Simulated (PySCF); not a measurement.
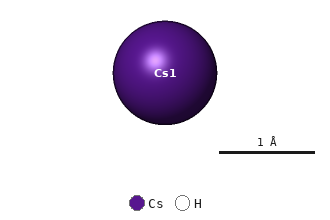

**Figure 1.** The structure (ball-and-stick view, seen at a tilt; atoms are numbered from 1 in the order of the input). Sticks mark near contacts. Bond lengths as drawn: Cs–H 0.10 Å.

## Single-point calculation of CsH

System: CsH.
Method: RKS-lda,vwn/jorge-tzp-dkh, gradient (PySCF 2.14.0).

Some settings of this run were made unusual or wrong on purpose. Figures and captions count atoms from 1; the log counts them from 0 in places.

Input file
```python
from pyscf import gto, dft

mol = gto.M(
    atom='Cs 0 0 0; H 0 0 0.1',
    basis='jorge-tzp-dkh',
    charge=0,
    spin=0,
    verbose=4,
)
mf = dft.RKS(mol, xc='lda,vwn')
mf = mf.sfx2c1e()
mf.kernel()
mf.nuc_grad_method().kernel()
mf.dip_moment()
print('orbital energies (hartree):', mf.mo_energy[..., max(0, mol.nelec[1]-3):mol.nelec[0]+3].round(4))
```

Command:
```bash
python input.py
```

What the program printed
```
PySCF version 2.14.0

[INPUT] verbose = 4
[INPUT] num. atoms = 2
[INPUT] num. electrons = 56
[INPUT] charge = 0
[INPUT] spin (= nelec alpha-beta = 2S) = 0
[INPUT] symmetry False subgroup None
[INPUT] Mole.unit = angstrom
[INPUT] Symbol           X                Y                Z      unit          X                Y                Z       unit  Magmom
[INPUT]  1 Cs     0.000000000000   0.000000000000   0.000000000000 AA    0.000000000000   0.000000000000   0.000000000000 Bohr   0.0
[INPUT]  2 H      0.000000000000   0.000000000000   0.100000000000 AA    0.000000000000   0.000000000000   0.188972612457 Bohr   0.0

nuclear repulsion = 291.047466006
number of shells = 25
number of NR pGTOs = 131
number of NR cGTOs = 65
basis = jorge-tzp-dkh
ecp = {}

******** <class 'pyscf.x2c.sfx2c1e.sfX2C1eRKS'> ********
method = sfX2C1eRKS
initial guess = minao
damping factor = 0
level_shift factor = 0
DIIS = <class 'pyscf.scf.diis.CDIIS'>
diis_start_cycle = 1
diis_space = 8
diis_damp = 0
SCF conv_tol = 1e-09
SCF conv_tol_grad = None
SCF max_cycles = 50
direct_scf = True
direct_scf_tol = 1e-13
XC library pyscf.dft.libxc version 7.0.0
    S. Lehtola, C. Steigemann, M. J.T. Oliveira, and M. A.L. Marques.,  SoftwareX 7, 1–5 (2018)
XC functionals = lda,vwn
    P. A. M. Dirac.,  Math. Proc. Cambridge Philos. Soc. 26, 376 (1930)
    F. Bloch.,  Z. Phys. 57, 545 (1929)
    S. H. Vosko, L. Wilk, and M. Nusair.,  Can. J. Phys. 58, 1200 (1980)
radial grids:
    Treutler-Ahlrichs [JCP 102, 346 (1995); DOI:10.1063/1.469408] (M4) radial grids

becke partition: Becke, JCP 88, 2547 (1988); DOI:10.1063/1.454033
pruning grids: <function nwchem_prune>
grids dens level: 3
symmetrized grids: False
atomic radii adjust function: <function treutler_atomic_radii_adjust>
small_rho_cutoff = 0

******** <class 'pyscf.x2c.sfx2c1e.SpinFreeX2CHelper'> ********
approx = 1e
xuncontract = 1
Set gradient conv threshold to 3.16228e-05
Initial guess from minao.
tot grids = 33520
init E= -7647.89932061762
  HOMO = -0.120328261729289  LUMO = -0.0128003253562881  gap/eV = 2.92598
cycle= 1 E= -7638.30216951398  delta_E=  9.6  |g|= 0.777  |ddm|=  763
  HOMO = -0.124538563208807  LUMO = -0.00255842240260096  gap/eV = 3.31925
cycle= 2 E= -7638.31987426007  delta_E= -0.0177  |g|= 0.394  |ddm|=  138
  HOMO = -0.12454322233346  LUMO = -0.000796490936247896  gap/eV = 3.36732
cycle= 3 E= -7638.33129314301  delta_E= -0.0114  |g|= 0.0792  |ddm|= 64.9
  HOMO = -0.120485560261735  LUMO = 0.00129156623835724  gap/eV = 3.31372
cycle= 4 E= -7638.33253784771  delta_E= -0.00124  |g|= 0.0258  |ddm|= 11.6
  HOMO = -0.120261523032257  LUMO = 0.00150551015895317  gap/eV = 3.31345
cycle= 5 E= -7638.33267155703  delta_E= -0.000134  |g|= 0.00326  |ddm|= 0.898
  HOMO = -0.120622880103135  LUMO = 0.00135527360870435  gap/eV = 3.31919
cycle= 6 E= -7638.33267399234  delta_E= -2.44e-06  |g|= 7.26e-05  |ddm|= 0.495
  HOMO = -0.120611534932469  LUMO = 0.00136669676419343  gap/eV = 3.31920
cycle= 7 E= -7638.33267399381  delta_E= -1.47e-09  |g|= 9.59e-06  |ddm|= 0.0048
  HOMO = -0.120610675780279  LUMO = 0.00136779958203448  gap/eV = 3.31920
cycle= 8 E= -7638.33267399396  delta_E= -1.55e-10  |g|= 6.95e-07  |ddm|= 0.00113
  HOMO = -0.120610590619916  LUMO = 0.00136796411200768  gap/eV = 3.31921
Extra cycle  E= -7638.33267399385  delta_E= 1.18e-10  |g|= 8.58e-07  |ddm|= 0.000198
converged SCF energy = -7638.33267399385

******** <class 'pyscf.grad.rks.Gradients'> for <class 'pyscf.x2c.sfx2c1e.sfX2C1eRKS'> ********
unit = Eh/Bohr
grid_response = False
--------------- sfX2C1eRKS gradients ---------------
         x                y                z
0 Cs    -0.0000000001    -0.0000000018  1152.7831672084
1 H     0.0000000001     0.0000000018  -1153.1328389292
----------------------------------------------
Dipole moment(X, Y, Z, Debye):  0.00000,  0.00000, -0.42205
orbital energies (hartree): [-0.6999 -0.6999 -0.1206  0.0014  0.0163  0.025 ]
```

What the run reported

```json
{"quantity": "outcome", "value": "converged"}
{"quantity": "SCF energy", "value": "−7638.332674 hartree"}
{"quantity": "dipole moment", "value": "0.42 D"}
{"quantity": "hardware", "value": "1 CPU thread, shared host"}
{"quantity": "wall time", "value": "7.5 s"}
```

Some settings of this run were drawn to be unusual or wrong. It converged; results that depend on the unusual settings are not reference values.
